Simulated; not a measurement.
# The interstitial Cu_i (void) in SrO (Fm-3m) at charge +1, part 2 of 2

Wanted: the geometry of Cu_i (void) at charge +1 in SrO (Fm-3m), and the states that it brings. We take a cell of 54 host atoms with 1 Cu put in.

Plane-wave PAW DFT, r2SCAN; relaxation and single points of a defect supercell at fixed charge in a uniform background.

So far: Starting point; Relaxing the atoms, r2SCAN.

## (3) Levels and charges at this geometry

Level of this step: plane-wave PAW DFT, r2SCAN; single point of a charged defect supercell on the structure relaxed with r2SCAN; PAW set soft_1.

The relaxed structure is kept and the sampling changed to a 2×2×2 shifted mesh. This run also reports how far each state near the gap is spread.

The sampling is now a 2×2×2 shifted mesh.

qp1.point/input.yaml

```yaml
crystal:
  checkpoint: "../qp1.relax.run"
  host: checkpoint
total_charge: 1
basis:
  ecutwfc: 500
  xc_grid: 2
hamiltonian:
  xc: r2scan
  pseudopotentials: { kind: paw, paw: { folder: soft_1 } }
kpoints:
  mp_grid: { grid: [2, 2, 2], shift: [0.5, 0.5, 0.5] }
scf:
  occupations: { method: fermi_dirac, width: 0.01 }
  max_iter: 60
output:
  forces: true
  eigenvalues: true
  charged_corrections:
    epsilon: 3.86
    static_epsilon: 21.43
    defect_position: [0.25, 0.25, 0.916667]
  eigenstates: { localisation: true }
  populations: true
  band_densities: [{ bands: [v1, v1] }, { bands: [c1, c1] }]
  write_density: true
  write_potential: true
  volumetric_format: npy
  elf: true
checkpoint:
  read: "../qp1.relax.run"
  write: "../qp1.point.run"
  compress: false
  write_wavefunctions: false
  write_every: 100000
```

Launch:

```console
dft run input.yaml --threads 4 --pin off --max-ram 15073MiB --backend cpu --events-out ev --progress --plain --runs-dir out
```

Numbers of over 12 decimals in the logs are rounded to 6 here.

The program printed:

```text
[...]
crystal.checkpoint: the structure is that of <dir>, a `relax` run, at its step 5: its result, under r2scan at a charge of 1 e; 55 atoms read, 0 with a starting moment; crystal.structure_sha256 for this input is
[...]
Crystal: 55 atoms, lattice volume = 927.516 Å³
Basis set: ecut = 500 eV, 23505 PW (Γ), exchange–correlation on 160×160×160 points (8 copies of the dense FFT grid, shifted against one another)
Bands: 280, of which v1, the nominal top of the filled ones, is band 225 counted from 1 (224 counted from 0)
Symmetry: 1 space group operations
[...]
k-points: 4 of 8 (time reversal used)
[...]
SCF iter   1: F=—  HF=-118068.151329 eV  |F-HF|=—  |Δ(HF+E_count)|=         —  Δρ=5.49e-4  dr2=2.96e-3  dr2_τ=1.56e-4  ethr=2.66e-7  ⟨swp⟩=15.0  Hψ=10540  notcnv=0  defer=2
eigensolver tolerance schedule calibrated: the retry pair's looser diagonalisation under-reported the residual by θ = 0.60 (0.15/decade); [...]
[...]
SCF iter   2: F=—  HF=-118068.150716 eV  |F-HF|=—  |Δ(HF+E_count)|=   6.13e-4  Δρ=2.64e-4  dr2=3.03e-4  dr2_τ=1.15e-4  ethr=2.66e-7  ⟨swp⟩=3.0  Hψ=2084  notcnv=0  defer=4
[...]
SCF iter   7: F=-118068.152429 eV  HF=-118068.152429 eV  |F-HF|=3.14e-9  |Δ(HF+E_count)|=   1.03e-8  Δρ=1.68e-6  dr2=1.75e-8  dr2_τ=2.74e-9  ethr=1.03e-11  ⟨swp⟩=20.8  Hψ=9812  notcnv=0
SCF 1 converged in 7 iterations: F = -118068.152429 eV  dr2 = 1.75e-8
[...]
SCF converged after 7 iterations
Free energy (F): -118068.152429 eV
[...]
Internal energy: -118068.152429 eV  (E = F + TS)
E sigma→0 (E₀):  -118068.152429 eV
Fermi energy:    10.216686 eV
[...]
--- Forces (eV/Å), atoms counted from 1 ---
  atom   1  Sr    -0.00177752    -0.00328375    -0.00010094
  atom   2  O     -0.00216215    -0.00131483    -0.00317882
  [... 2 atoms left out ...]
  atom   5  Sr     0.00828545     0.00595826     0.00356263
  [... 2 atoms left out ...]
  atom   8  O      0.01457192    -0.01600327    -0.01576848
  [... 2 atoms left out ...]
  atom  11  Sr    -0.00825785     0.00360139    -0.00636377
  [... 8 atoms left out ...]
  atom  20  O     -0.01499783     0.01527595    -0.01249815
  [... 2 atoms left out ...]
  atom  23  Sr     0.00810682    -0.01127653    -0.01231362
  [... 2 atoms left out ...]
  atom  26  O      0.01286457     0.01438414     0.01489717
  [... 3 atoms left out ...]
  atom  30  O     -0.01151787    -0.01337846     0.01347338
  [... 12 atoms left out ...]
  atom  43  Sr     0.00661050     0.00374122     0.00328184
  [... 11 atoms left out ...]
  atom  55  Cu     0.00786757     0.00344167     0.00005251
  max |Σ_I F_I| component: 3.24e-3 eV/Å
--- Charged-cell corrections in eV (Makov–Payne, q = +1.000 e, ε = 3.860 of the electrons, 21.430 with the ions) ---
[...]
E_corr1          = +0.552417  (monopole, q²α_M/2εL)
  F Makov-Payne    = n/a  (the rows are of the electrons' constant alone; dft place-levels tells what screens the charge)
[...]
--- Band table (eV) ---
[...]
[... further k-points left out ...]
--- Löwdin populations: 55 sites ---
  site symbol       q [e]
     0     Sr      8.3116
     1      O      7.3762
  [... 2 atoms left out ...]
     4     Sr      8.3112
  [... 2 atoms left out ...]
     7      O      7.3157
  [... 2 atoms left out ...]
    10     Sr      8.3114
  [... 8 atoms left out ...]
    19      O      7.3154
  [... 2 atoms left out ...]
    22     Sr      8.3112
  [... 2 atoms left out ...]
    25      O      7.3157
  [... 3 atoms left out ...]
    29      O      7.3152
  [... 12 atoms left out ...]
    42     Sr      8.3288
  [... 11 atoms left out ...]
    54     Cu     18.3651
  spilling = 0.017685 (of n_electrons = 450.000000)
--- Band densities, each state counted as filled ---
  window                                       electrons  max residual (eV)  cut levels
  bands: [v1, v1]                               2.000000             4.7e-9           0
  bands: [c1, c1]                               2.000000             1.8e-4           0
```

It took 2.4 min on 4 threads of Arm Neoverse V1, shared host; peak memory 5.9 GiB.

Under r2SCAN at a 2×2×2 shifted mesh the largest force component on this structure is 0.02 eV/Å.

From eigenstates.tsv, first k-point; energies on the run's zero. The participation number counts the atoms that a state is spread over, of 55; bands count from 0.

| spin | band | energy (eV) | occupation | participation | largest share on | share |
| --- | --- | --- | --- | --- | --- | --- |
| both | 219 | 7.616 | 2.00 | 13.1 | O6 | 0.17 |
| both | 220 | 8.285 | 2.00 | 2.2 | Cu55 | 0.66 |
| both | 221 | 8.285 | 2.00 | 2.2 | Cu55 | 0.66 |
| both | 222 | 8.645 | 2.00 | 2.4 | Cu55 | 0.62 |
| both | 223 | 8.663 | 2.00 | 2.5 | Cu55 | 0.61 |
| both | 224 | 8.665 | 2.00 | 2.5 | Cu55 | 0.62 |
| both | 225 | 11.974 | 0.00 | 49.2 | Cu55 | 0.04 |
| both | 226 | 12.027 | 0.00 | 48.4 | Sr53 | 0.03 |
| both | 227 | 12.028 | 0.00 | 48.4 | Sr15 | 0.04 |
| both | 228 | 12.410 | 0.00 | 49.5 | Cu55 | 0.05 |
| both | 229 | 12.512 | 0.00 | 48.5 | Sr29 | 0.03 |

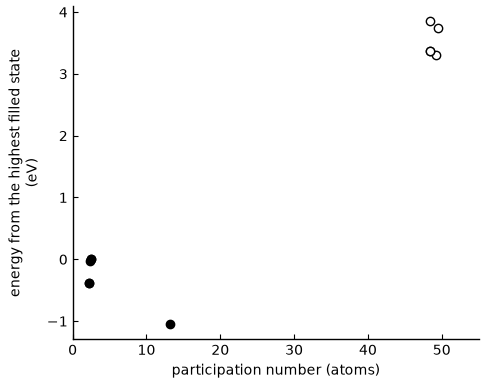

States next to the filling edge at the first k-point: energy against spread. Filled marks are occupied, open marks empty.

Under r2SCAN at the first k-point of a 2×2×2 shifted mesh, the highest filled state is spread over 2 of 55 atoms, and the lowest empty one, 3.31 eV above it, is spread over 49 of 55 atoms.

Valence electrons by atom (Löwdin), nearest atoms first, with the excess over far atoms of the same element, which can also hold differences between inequivalent host sites (the log counts sites from 0):

| atom | distance from the centre (Å) | electrons | excess |
| --- | --- | --- | --- |
| Cu55 | 0.01 | 18.365 | - |
| O8 | 2.11 | 7.316 | -0.057 |
| O26 | 2.12 | 7.316 | -0.057 |
| O30 | 2.12 | 7.315 | -0.058 |
| O20 | 2.12 | 7.315 | -0.057 |
| Sr11 | 2.51 | 8.311 | -0.018 |
| Sr1 | 2.51 | 8.312 | -0.018 |
| Sr5 | 2.52 | 8.311 | -0.018 |

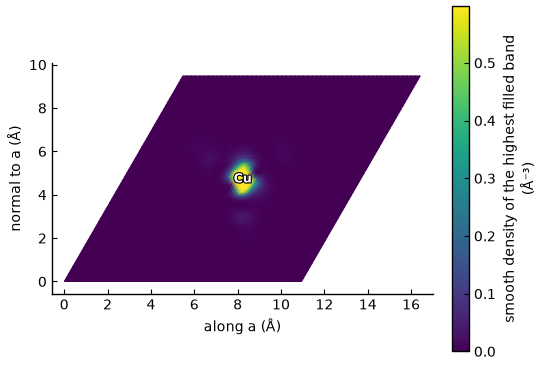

Smooth density of the highest filled band in the ac plane at fractional y = 0.250, through the centre, with atoms of Cu within 0.45 Å of it.

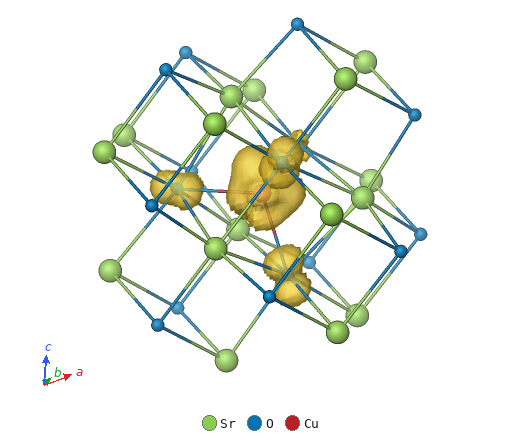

Surface of smooth density of the highest filled band = 0.052 Å⁻³, which holds about 70 % of the integral of its size. Atoms within 5.5 Å of the centre are drawn.

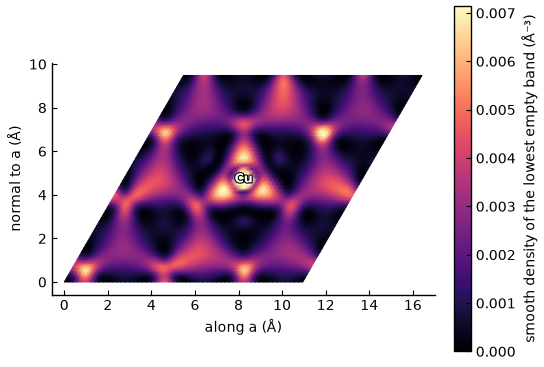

Smooth density of the lowest empty band in the ac plane at fractional y = 0.250, through the centre, with atoms of Cu within 0.45 Å of it.

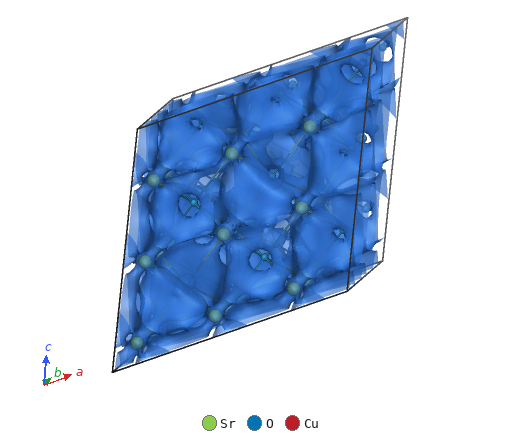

Surface of smooth density of the lowest empty band = 0.0022 Å⁻³, which holds about 70 % of the integral of its size. Bonds to atoms that aren't drawn are left out.

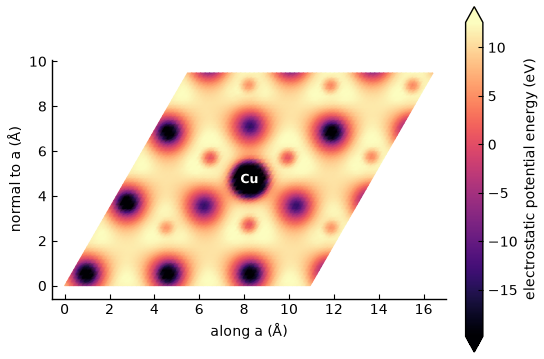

Electrostatic potential energy in the ac plane at fractional y = 0.250, through the centre, with atoms of Cu within 0.45 Å of it. With pseudopotentials it is smooth inside the atoms' cores, unlike the true potential.

From the caveats of place-levels on the r2SCAN run of this state at a 2×2×2 shifted mesh, each cut to its opening words:

- charge +1: how wide its charge is, is not read beside other atoms or cores, and a band state would take no correction
- charge +1: its alignment with the host at atomic sites is doubtful: the mean over the far sites moves by -0.0853 eV from their farther parts to their nearer, more than [...]
- charge +1: its displacements don't fall off away from the defect: farther atoms stand 0.018 Å off the host's places

## (4) Outcome

```
charge                                                                 : +1
total moment                                                           : none, the run has no spin polarisation
energy gained in the first finished relaxation of this state as set up : 3.55 eV, from the start as set up
largest displacement from the places given at the start                : 0.28 Å
neighbours of Cu55                                                     : O 2.11, O 2.12, O 2.12, O 2.12, Sr 2.51, Sr 2.51, Sr 2.52, Sr 2.52 Å
highest filled state at the first k-point                              : spread over 2 of 55 atoms
lowest empty state at the first k-point                                : 3.31 eV above it, spread over 49 of 55 atoms
```

In words: At charge +1 the cell relaxes by 3.55 eV from its start (a figure that depends in part on that start) in its first finished relaxation; after the last one (r2SCAN) atoms stand up to 0.28 Å from the places given at the start; at the first k-point the highest filled state is spread over 2 of 55 atoms and the lowest empty one lies 3.31 eV above it. place-levels (r2SCAN) holds charge +1 at 0 μB, and puts (+2/+1) at 0.43 eV and (+1/0) at 3.85 eV (with band filling) above the valence top, with a gap of 3.80 eV. The energy fell by 3.551 eV from the randomly displaced start; against the sites as typed, Sr23 ends farthest off, by 0.28 Å, once the mean shift is taken out. Against a neutral run at the same places, place-levels reads the difference in charge as wide (4.02 Å where it is widest against the cell, wide from 1.55 Å); the carrier so read can be that of either run. Keep in mind: r2SCAN makes the gap too small and tends to spread out bound carriers.

[Logs are printed without paths, hosts, clocks, repeated set-up lines and the standing remarks that a program may print on its own settings, such as how far it seeks lower states.]

[Hosts, paths, dates, database ids (printed as entryN), source tags and the programs' standing remarks are cut or masked in the printed files.]

[A defect's name tells the site on which it was built; relaxed atoms can leave that site.]

[For some hosts the program warned that the k-mesh of the response run may be too coarse for force constants and the static dielectric constant; such warnings are not shown here.]
